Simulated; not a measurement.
# CH₆BGaOSeSi: one molecule under many settings

How do the results and run time of CH₆BGaOSeSi respond when the settings are drawn wide?

Method: the settings change from run to run; program: unnamed code, Gaussian basis.

## (1) The molecule

The structure was relaxed beforehand with PBE0-D4 in a triple-zeta def2 set.

12 atoms, charge 0, spin multiplicity 1.

Atoms are counted from 1 here; the program's logs count them from 0.

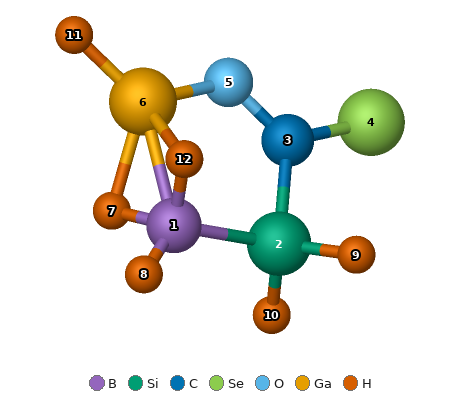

The geometry (colours as in the key); atoms are numbered from 1 in the order of the file.

## (2) r2SCAN0/cc-pVTZ

Options: atoms shaken by 0.03 Å.

in.yaml

```yaml
crystal:
  periodic: [false, false, false]
  atoms:
    - {symbol: B, position_ang: [0.199847, -1.220160, 0.492004]}
    - {symbol: Si, position_ang: [1.285026, 0.535923, 0.258747]}
    - {symbol: C, position_ang: [-0.012984, 1.556267, -0.609086]}
    - {symbol: Se, position_ang: [0.340930, 3.255453, -1.072692]}
    - {symbol: O, position_ang: [-1.207408, 1.107630, -0.810895]}
    - {symbol: Ga, position_ang: [-1.656696, -0.643927, -0.246031]}
    - {symbol: H, position_ang: [-0.195918, -1.658369, -0.584324]}
    - {symbol: H, position_ang: [0.695907, -2.210620, 1.094784]}
    - {symbol: H, position_ang: [1.764195, 1.070976, 1.457752]}
    - {symbol: H, position_ang: [2.445715, 0.278691, -0.674716]}
    - {symbol: H, position_ang: [-2.997259, -1.213594, -0.498298]}
    - {symbol: H, position_ang: [-0.798425, -0.939378, 1.225253]}
basis:
  gaussian: {orbitals: cc-pVTZ}
hamiltonian: {xc: {name: r2SCAN0}}
```

The run is started by

```
$ dft run in.yaml --threads 2 --pin off --events-out ev --progress --plain --max-ram 32768MiB --backend cuda --devices 0, --max-vram 18GiB
```

Standard output:

```text
Functional definition: r2SCAN0
  name "r2SCAN0"
  cite "Bursch, Neugebauer, Ehlert & Grimme, J. Chem. Phys. 156, 134105 (2022) doi:10.1063/5.0086040"
  cite "Furness, Kaplan, Ning, Perdew & Sun, J. Phys. Chem. Lett. 11, 8208 (2020) doi:10.1021/acs.jpclett.0c02405"
  cite "Furness, Kaplan, Ning, Perdew & Sun, J. Phys. Chem. Lett. 11, 9248 (2020) doi:10.1021/acs.jpclett.0c03077"
  parent r2scan
  parameter a = 0.25
  parameter k0 = 0.174
  parameter k1 = 0.065
  parameter a1 = 4.9479
  exchange = (1 - a)*r2scan_x(k0 = k0, k1 = k1, a1 = a1) + a*exact_x
  correlation = r2scan_c
2015 factors; their error is unknown
mean field evaluation 1: about -129454.5531 eV, gradient 5.6e1 eV
mean field evaluation 2: about -129441.1988 eV, gradient 9.6e1 eV
mean field evaluation 4: about -129461.0287 eV, gradient 5.6e0 eV
mean field evaluation 8: about -129461.1000 eV, gradient 1.8e-1 eV
mean field evaluation 16: about -129461.6786 eV, gradient 2.5e-4 eV
mean field -129461.67864109 eV, -4757.6289377825 hartree, gradient 2.4e-5 eV, S^2 0.000000; 0 other end points of the search recorded, 0 dependent functions left out
reference -129461.67865378 eV, -4757.6289382490 hartree; 52, 52 occupied and 242, 242 virtual orbitals, 2015 factors
Total energy: -129461.67865378 eV, -4757.6289382490 hartree
```

Run time: 16 s. Hardware: 1 × H100 (card shared with other runs) with 2 threads of AMD EPYC 7R13, shared host; peak host memory 0.88 GiB.

## (3) HSE06/aug-cc-pVDZ

This run has density fitting with cc-pVTZ-jkfit, finite nuclei.

in.yaml

```yaml
crystal:
  periodic: [false, false, false]
  atoms:
    - {symbol: B, position_ang: [0.258023, -1.226227, 0.537088]}
    - {symbol: Si, position_ang: [1.294685, 0.473158, 0.217843]}
    - {symbol: C, position_ang: [-0.009370, 1.607270, -0.603326]}
    - {symbol: Se, position_ang: [0.383261, 3.263190, -1.102098]}
    - {symbol: O, position_ang: [-1.225051, 1.100611, -0.784737]}
    - {symbol: Ga, position_ang: [-1.618898, -0.602950, -0.268423]}
    - {symbol: H, position_ang: [-0.190341, -1.651484, -0.592587]}
    - {symbol: H, position_ang: [0.678729, -2.224757, 1.038117]}
    - {symbol: H, position_ang: [1.772666, 1.114274, 1.469186]}
    - {symbol: H, position_ang: [2.437662, 0.298203, -0.714034]}
    - {symbol: H, position_ang: [-3.021268, -1.197939, -0.473389]}
    - {symbol: H, position_ang: [-0.760098, -0.953349, 1.276358]}
basis:
  gaussian: {orbitals: aug-cc-pVDZ, fitting: {mean_field: cc-pVTZ-jkfit}, nuclear_model: gaussian}
hamiltonian: {xc: {name: HSE06}}
output: {forces: true}
```

The run is started by

```
$ dft run in.yaml --threads 2 --pin off --events-out ev --progress --plain --max-ram 32768MiB --backend cpu
```

Standard output (excerpt; [...] marks lines left out):

```text
Functional definition: HSE06
  name "HSE06"
  cite "Heyd, Scuseria & Ernzerhof, J. Chem. Phys. 118, 8207 (2003) doi:10.1063/1.1564060"
  cite "Krukau, Vydrov, Izmaylov & Scuseria, J. Chem. Phys. 125, 224106 (2006) doi:10.1063/1.2404663"
  cite "Heyd & Scuseria, J. Chem. Phys. 120, 7274 (2004) doi:10.1063/1.1668634"
  cite "Ernzerhof & Perdew, J. Chem. Phys. 109, 3313 (1998) doi:10.1063/1.476928"
  cite "Perdew, Burke & Ernzerhof, Phys. Rev. Lett. 77, 3865 (1996) doi:10.1103/PhysRevLett.77.3865"
  parent pbe
[...]
  # The whole range is PBE's own exchange, as in plane waves. The composition of these papers is wPBEh.
[...]
952 factors; integrals over basis functions are off by at most 2.8e-1 eV
952 factors; integrals over basis functions are off by at most 3.7e-5 eV
[...]
Atom 2 at    -0.009370     1.607270    -0.603326 Å, force     0.060165     0.045414     0.001305 eV/Å
Atom 3 at     0.383261     3.263190    -1.102098 Å, force     0.025147     0.261371    -0.089964 eV/Å
Atom 4 at    -1.225051     1.100611    -0.784737 Å, force    -0.196186     0.224440    -0.143724 eV/Å
Atom 5 at    -1.618898    -0.602950    -0.268423 Å, force    -0.111154    -0.285212     0.073697 eV/Å
Atom 6 at    -0.190341    -1.651484    -0.592587 Å, force    -0.022459    -0.048347    -0.097532 eV/Å
Atom 7 at     0.678729    -2.224757     1.038117 Å, force     0.061081    -0.168655     0.081762 eV/Å
Atom 8 at     1.772666     1.114274     1.469186 Å, force     0.064821     0.098524     0.169885 eV/Å
Atom 9 at     2.437662     0.298203    -0.714034 Å, force     0.157147    -0.014793    -0.133432 eV/Å
Atom 10 at    -3.021268    -1.197939    -0.473389 Å, force    -0.029868    -0.014572    -0.003838 eV/Å
Atom 11 at    -0.760098    -0.953349     1.276358 Å, force    -0.077706     0.018242     0.078958 eV/Å
Dipole moment:    -0.451570    -1.002642     0.236777 e Å
```

It took 10 s on 2 threads of AMD EPYC 7R13, shared host; peak memory 1.1 GiB.

Largest force 0.331 eV/Å, dipole 5.40 D.

## (4) PBE0-DH/def2-TZVPP

Options: charge +1, multiplicity 2, atoms shaken by 0.03 Å.

in.yaml

```yaml
crystal:
  periodic: [false, false, false]
  atoms:
    - {symbol: B, position_ang: [0.286294, -1.229405, 0.527818]}
    - {symbol: Si, position_ang: [1.277301, 0.446855, 0.191022]}
    - {symbol: C, position_ang: [0.025356, 1.588955, -0.592519]}
    - {symbol: Se, position_ang: [0.326842, 3.215109, -1.112293]}
    - {symbol: O, position_ang: [-1.201493, 1.153163, -0.788996]}
    - {symbol: Ga, position_ang: [-1.646888, -0.641756, -0.289254]}
    - {symbol: H, position_ang: [-0.185132, -1.652405, -0.640862]}
    - {symbol: H, position_ang: [0.736857, -2.229303, 1.079451]}
    - {symbol: H, position_ang: [1.767239, 1.122120, 1.410775]}
    - {symbol: H, position_ang: [2.426078, 0.301663, -0.719176]}
    - {symbol: H, position_ang: [-3.022323, -1.224552, -0.439148]}
    - {symbol: H, position_ang: [-0.728235, -0.987337, 1.273832]}
basis:
  gaussian: {orbitals: def2-TZVPP}
total_charge: 1
magnetization: {spin_polarized: true, initial_magnetization: 1}
hamiltonian: {xc: {name: PBE0-DH}}
output: {forces: true}
```

The run is started by

```
$ dft run in.yaml --threads 2 --pin off --events-out ev --progress --plain --max-ram 32768MiB --backend cuda --devices 0, --max-vram 18GiB
```

Standard output (excerpt; [...] marks lines left out):

```text
Functional definition: PBE0-DH
  name "PBE0-DH"
  cite "Brémond & Adamo, J. Chem. Phys. 135, 024106 (2011) doi:10.1063/1.3604569"
  cite "Perdew, Burke & Ernzerhof, Phys. Rev. Lett. 77, 3865 (1996) doi:10.1103/PhysRevLett.77.3865"
[...]
1935 factors; integrals over basis functions are off by at most 7.8e-4 eV
[...]
mean field -129423.93912761 eV, -4756.2420362431 hartree, gradient 6.8e-6 eV, S^2 0.762663; 4 other end points of the search recorded, 0 dependent functions left out
26 core orbitals not correlated: weight in the atoms' cores, before any rotation towards them, 1.000 or more for the frozen orbitals, at most 0.000 for the correlated occupied ones
reference -129423.93915486 eV, -4756.2420372444 hartree; 26, 25 occupied and 263, 264 virtual orbitals, 1935 factors
second order -37.27973987 eV of doubles, -0.00000000 eV of singles
[...]
Atom 2 at     0.025356     1.588955    -0.592519 Å, force    -2.804289    -1.388040    -0.402340 eV/Å
Atom 3 at     0.326842     3.215109    -1.112293 Å, force     0.688243     2.002856    -0.527848 eV/Å
Atom 4 at    -1.201493     1.153163    -0.788996 Å, force     1.165594    -0.602188     0.539292 eV/Å
Atom 5 at    -1.646888    -0.641756    -0.289254 Å, force     0.924964     0.110797     0.366259 eV/Å
Atom 6 at    -0.185132    -1.652405    -0.640862 Å, force     0.127391     0.131065     0.446177 eV/Å
Atom 7 at     0.736857    -2.229303     1.079451 Å, force    -0.199765     0.757350    -0.559572 eV/Å
Atom 8 at     1.767239     1.122120     1.410775 Å, force    -0.133877     0.140752    -0.001615 eV/Å
Atom 9 at     2.426078     0.301663    -0.719176 Å, force    -0.054374     0.122237    -0.243686 eV/Å
Atom 10 at    -3.022323    -1.224552    -0.439148 Å, force    -0.379915     0.011467    -0.131753 eV/Å
Atom 11 at    -0.728235    -0.987337     1.273832 Å, force    -0.125062     0.128726    -0.173541 eV/Å
Dipole moment:    -0.119117    -0.215675     0.025468 e Å
```

It took 30 s on 1 × H100 (card shared with other runs) with 2 threads of AMD EPYC 7R13, shared host; peak host memory 2.2 GiB.

Largest force 3.155 eV/Å, ⟨S²⟩ 0.763.

## (5) B3LYP5/x2c-TZVPPall

Options: the search for lower states set to off.

in.yaml

```yaml
crystal:
  periodic: [false, false, false]
  atoms:
    - {symbol: B, position_ang: [0.258023, -1.226227, 0.537088]}
    - {symbol: Si, position_ang: [1.294685, 0.473158, 0.217843]}
    - {symbol: C, position_ang: [-0.009370, 1.607270, -0.603326]}
    - {symbol: Se, position_ang: [0.383261, 3.263190, -1.102098]}
    - {symbol: O, position_ang: [-1.225051, 1.100611, -0.784737]}
    - {symbol: Ga, position_ang: [-1.618898, -0.602950, -0.268423]}
    - {symbol: H, position_ang: [-0.190341, -1.651484, -0.592587]}
    - {symbol: H, position_ang: [0.678729, -2.224757, 1.038117]}
    - {symbol: H, position_ang: [1.772666, 1.114274, 1.469186]}
    - {symbol: H, position_ang: [2.437662, 0.298203, -0.714034]}
    - {symbol: H, position_ang: [-3.021268, -1.197939, -0.473389]}
    - {symbol: H, position_ang: [-0.760098, -0.953349, 1.276358]}
basis:
  gaussian: {orbitals: x2c-TZVPPall}
hamiltonian: {xc: {name: B3LYP5}}
scf: {lower_state_search: off}
output: {forces: true}
```

Launched as before.

Standard output (excerpt; [...] marks lines left out):

```text
Functional definition: B3LYP5
  name "B3LYP5"
  cite "Stephens, Devlin, Chabalowski & Frisch, J. Phys. Chem. 98, 11623 (1994) doi:10.1021/j100096a001"
  cite "Becke, Phys. Rev. A 38, 3098 (1988) doi:10.1103/PhysRevA.38.3098"
  cite "Lee, Yang & Parr, Phys. Rev. B 37, 785 (1988) doi:10.1103/PhysRevB.37.785"
  cite "Vosko, Wilk & Nusair, Can. J. Phys. 58, 1200 (1980) doi:10.1139/p80-159"
[...]
1968 factors; their error is unknown
[...]
mean field -130763.97784718 eV, -4805.4875508763 hartree, gradient 8.9e-6 eV, S^2 0.000000; 0 other end points of the search recorded, 0 dependent functions left out
[...]
reference -130763.97815588 eV, -4805.4875622207 hartree; 52, 52 occupied and 263, 263 virtual orbitals, 1968 factors
Total energy: -130763.97815588 eV, -4805.4875622207 hartree
Relativity: scalar
[...]
Atom 4 at    -1.225051     1.100611    -0.784737 Å, force    -0.302201    -0.006890    -0.089618 eV/Å
Atom 5 at    -1.618898    -0.602950    -0.268423 Å, force    -0.445054    -0.269566    -0.034091 eV/Å
Atom 6 at    -0.190341    -1.651484    -0.592587 Å, force    -0.012959     0.046834     0.060056 eV/Å
Atom 7 at     0.678729    -2.224757     1.038117 Å, force    -0.033151     0.073603    -0.037396 eV/Å
Atom 8 at     1.772666     1.114274     1.469186 Å, force    -0.009250    -0.035607    -0.074771 eV/Å
Atom 9 at     2.437662     0.298203    -0.714034 Å, force    -0.051455     0.016204     0.063661 eV/Å
Atom 10 at    -3.021268    -1.197939    -0.473389 Å, force     0.162376     0.070171     0.023086 eV/Å
Atom 11 at    -0.760098    -0.953349     1.276358 Å, force     0.026300    -0.002023    -0.072166 eV/Å
Dipole moment:    -0.458648    -0.940070     0.211256 e Å
Checks for a lower state left out: stability, starts, cluster_reference, orbital_swaps, neighbouring_geometries, increment
```

It took 6.5 s on 1 × H100 (card shared with other runs) with 2 threads of AMD EPYC 7R13, shared host; peak host memory 1 GiB.

Largest force 0.521 eV/Å, dipole 5.13 D.

## (6) B2GP-PLYP/aug-cc-pVTZ

Options: atoms shaken by 0.03 Å, the search for lower states set to off.

in.yaml

```yaml
crystal:
  periodic: [false, false, false]
  atoms:
    - {symbol: B, position_ang: [0.299847, -1.224772, 0.529044]}
    - {symbol: Si, position_ang: [1.302414, 0.484369, 0.203382]}
    - {symbol: C, position_ang: [-0.037989, 1.661747, -0.598628]}
    - {symbol: Se, position_ang: [0.372569, 3.270138, -1.147488]}
    - {symbol: O, position_ang: [-1.270131, 1.064147, -0.788048]}
    - {symbol: Ga, position_ang: [-1.585049, -0.624849, -0.266411]}
    - {symbol: H, position_ang: [-0.252090, -1.706457, -0.515679]}
    - {symbol: H, position_ang: [0.668801, -2.248533, 1.015124]}
    - {symbol: H, position_ang: [1.765417, 1.106584, 1.469944]}
    - {symbol: H, position_ang: [2.429453, 0.297375, -0.635991]}
    - {symbol: H, position_ang: [-3.008801, -1.199424, -0.507806]}
    - {symbol: H, position_ang: [-0.792893, -0.900237, 1.304022]}
basis:
  gaussian: {orbitals: aug-cc-pVTZ}
hamiltonian: {xc: {name: B2GP-PLYP}}
scf: {lower_state_search: off}
output: {forces: true}
```

Same command.

Standard output (excerpt; [...] marks lines left out):

```text
Functional definition: B2GP-PLYP
  name "B2GP-PLYP"
  cite "Karton, Tarnopolsky, Lamère, Schatz & Martin, J. Phys. Chem. A 112, 12868 (2008) doi:10.1021/jp801805p"
  cite "Becke, Phys. Rev. A 38, 3098 (1988) doi:10.1103/PhysRevA.38.3098"
  cite "Lee, Yang & Parr, Phys. Rev. B 37, 785 (1988) doi:10.1103/PhysRevB.37.785"
[...]
2591 factors; integrals over basis functions are off by at most 9.4e-4 eV
[...]
mean field -129417.84470140 eV, -4756.0180702106 hartree, gradient 3.4e-6 eV, S^2 0.000000; 0 other end points of the search recorded, 0 dependent functions left out
26 core orbitals not correlated: weight in the atoms' cores, before any rotation towards them, 1.000 or more for the frozen orbitals, at most 0.000 for the correlated occupied ones
reference -129417.84486270 eV, -4756.0180761384 hartree; 26, 26 occupied and 392, 392 virtual orbitals, 2591 factors
[...]
Atom 3 at     0.372569     3.270138    -1.147488 Å, force    -0.119252     0.635555    -0.180656 eV/Å
Atom 4 at    -1.270131     1.064147    -0.788048 Å, force     1.193835     1.322565    -0.023649 eV/Å
Atom 5 at    -1.585049    -0.624849    -0.266411 Å, force    -0.913354    -0.336761     0.185978 eV/Å
Atom 6 at    -0.252090    -1.706457    -0.515679 Å, force     0.240264     0.036797    -0.321330 eV/Å
Atom 7 at     0.668801    -2.248533     1.015124 Å, force     0.102913     0.244422     0.092559 eV/Å
Atom 8 at     1.765417     1.106584     1.469944 Å, force    -0.064292    -0.048112    -0.072073 eV/Å
Atom 9 at     2.429453     0.297375    -0.635991 Å, force     0.939878    -0.040748    -0.891883 eV/Å
Atom 10 at    -3.008801    -1.199424    -0.507806 Å, force     0.388283     0.050744     0.073770 eV/Å
Atom 11 at    -0.792893    -0.900237     1.304022 Å, force     0.754055    -0.197879    -0.541176 eV/Å
Dipole moment:    -0.270523    -0.881539     0.193954 e Å
Checks for a lower state left out: starts, cluster_reference, orbital_swaps, neighbouring_geometries, increment
```

It took 19 s on 1 × H100 (card shared with other runs) with 2 threads of AMD EPYC 7R13, shared host; peak host memory 3.5 GiB.

Largest force 2.002 eV/Å, dipole 4.53 D.

## (7) wB97/def2-mTZVP

in.yaml

```yaml
crystal:
  periodic: [false, false, false]
  atoms:
    - {symbol: B, position_ang: [0.258023, -1.226227, 0.537088]}
    - {symbol: Si, position_ang: [1.294685, 0.473158, 0.217843]}
    - {symbol: C, position_ang: [-0.009370, 1.607270, -0.603326]}
    - {symbol: Se, position_ang: [0.383261, 3.263190, -1.102098]}
    - {symbol: O, position_ang: [-1.225051, 1.100611, -0.784737]}
    - {symbol: Ga, position_ang: [-1.618898, -0.602950, -0.268423]}
    - {symbol: H, position_ang: [-0.190341, -1.651484, -0.592587]}
    - {symbol: H, position_ang: [0.678729, -2.224757, 1.038117]}
    - {symbol: H, position_ang: [1.772666, 1.114274, 1.469186]}
    - {symbol: H, position_ang: [2.437662, 0.298203, -0.714034]}
    - {symbol: H, position_ang: [-3.021268, -1.197939, -0.473389]}
    - {symbol: H, position_ang: [-0.760098, -0.953349, 1.276358]}
basis:
  gaussian: {orbitals: def2-mTZVP}
hamiltonian: {xc: {name: wB97}}
output: {forces: true}
```

The run is started by

```
$ dft run in.yaml --threads 2 --pin off --events-out ev --progress --plain --max-ram 32768MiB --backend cpu
```

Standard output (excerpt; [...] marks lines left out):

```text
Functional definition: wB97
  name "wB97"
  cite "Chai & Head-Gordon, J. Chem. Phys. 128, 084106 (2008) doi:10.1063/1.2834918"
  cite "Becke, J. Chem. Phys. 107, 8554 (1997) doi:10.1063/1.475007"
[...]
  # The coefficients of nought are those of the uniform gas.
[...]
      + integral(e_c_pw_opposite_spin*poly(b97_u_opposite, 1, cos1, cos2, cos3, cos4))
1733 factors; their error is unknown
597 factors; integrals over basis functions are off by at most 1.3e-5 eV
[...]
mean field -129471.11511355 eV, -4757.9757217493 hartree, gradient 4.9e-5 eV, S^2 0.000000; 0 other end points of the search recorded, 0 dependent functions left out
[...]
reference -129471.11509984 eV, -4757.9757212453 hartree; 52, 52 occupied and 122, 122 virtual orbitals, 1733 factors
Total energy: -129471.11509984 eV, -4757.9757212453 hartree
[...]
Atom 2 at    -0.009370     1.607270    -0.603326 Å, force     0.391383     0.610836    -0.108902 eV/Å
Atom 3 at     0.383261     3.263190    -1.102098 Å, force    -0.085164    -0.249045     0.067038 eV/Å
Atom 4 at    -1.225051     1.100611    -0.784737 Å, force    -0.386419    -0.235493    -0.029912 eV/Å
Atom 5 at    -1.618898    -0.602950    -0.268423 Å, force    -0.051698    -0.092969     0.020060 eV/Å
Atom 6 at    -0.190341    -1.651484    -0.592587 Å, force    -0.083510    -0.017563    -0.056006 eV/Å
Atom 7 at     0.678729    -2.224757     1.038117 Å, force    -0.001718     0.037023    -0.014117 eV/Å
Atom 8 at     1.772666     1.114274     1.469186 Å, force    -0.025531    -0.017254    -0.063926 eV/Å
Atom 9 at     2.437662     0.298203    -0.714034 Å, force    -0.056550     0.020805     0.037721 eV/Å
Atom 10 at    -3.021268    -1.197939    -0.473389 Å, force     0.122670     0.035187     0.024038 eV/Å
Atom 11 at    -0.760098    -0.953349     1.276358 Å, force    -0.103078     0.005559     0.004200 eV/Å
Dipole moment:    -0.458068    -1.043396     0.250007 e Å
```

It took 12 s on 2 threads of AMD EPYC 7R13, shared host.

Largest force 0.734 eV/Å, dipole 5.60 D.

## (8) PBE/ANO-RCC-VTZP

This run has D3(BJ) dispersion, the search for lower states set to full.

Edit in.yaml of step 7 so:

```diff
@@ -16,4 +16,4 @@
 basis:
-  gaussian: {orbitals: def2-mTZVP}
-hamiltonian: {xc: {name: wB97}}
-output: {forces: true}
+  gaussian: {orbitals: ANO-RCC-VTZP}
+hamiltonian: {xc: {name: PBE}, dispersion: d3bj}
+scf: {lower_state_search: full}
```

The run is started by

```
$ dft run in.yaml --threads 2 --pin off --events-out ev --progress --plain --max-ram 32768MiB --backend cuda --devices 0, --max-vram 18GiB
```

Standard output:

```text
Functional definition: PBE
  name "PBE"
  cite "Perdew, Burke & Ernzerhof, Phys. Rev. Lett. 77, 3865 (1996) doi:10.1103/PhysRevLett.77.3865"
  parent pbe
  parameter kappa = 0.804
  parameter beta = 0.06672455060314922
  exchange = pbe_x(kappa = kappa, mu = beta*pi^2/3)
  correlation = pbe_c(beta = beta)
2244 factors; their error is unknown
mean field evaluation 1: about -130730.7068 eV, gradient 9.1e1 eV
mean field evaluation 2: about -130565.5468 eV, gradient 2.6e2 eV
mean field evaluation 4: about -130744.4042 eV, gradient 4.5e1 eV
mean field evaluation 8: about -130748.0639 eV, gradient 9.1e-1 eV
mean field evaluation 16: about -130748.0053 eV, gradient 1.1e-3 eV
mean field evaluation 32: about -130747.8783 eV, gradient 4.1e0 eV
mean field -130748.00530017 eV, -4804.9005706003 hartree, gradient 4.9e-5 eV, S^2 0.000000; 2 other end points of the search recorded, 0 dependent functions left out
reference -130748.00537762 eV, -4804.9005734465 hartree; 52, 52 occupied and 242, 242 virtual orbitals, 2244 factors
Total energy: -130748.37002511 eV, -4804.9139739944 hartree
Relativity: scalar
```

Run time: 9.5 s. Hardware: 1 × H100 (card shared with other runs) with 2 threads of AMD EPYC 7R13, shared host; peak host memory 1 GiB.

(Part 1 of 2 ends here.)
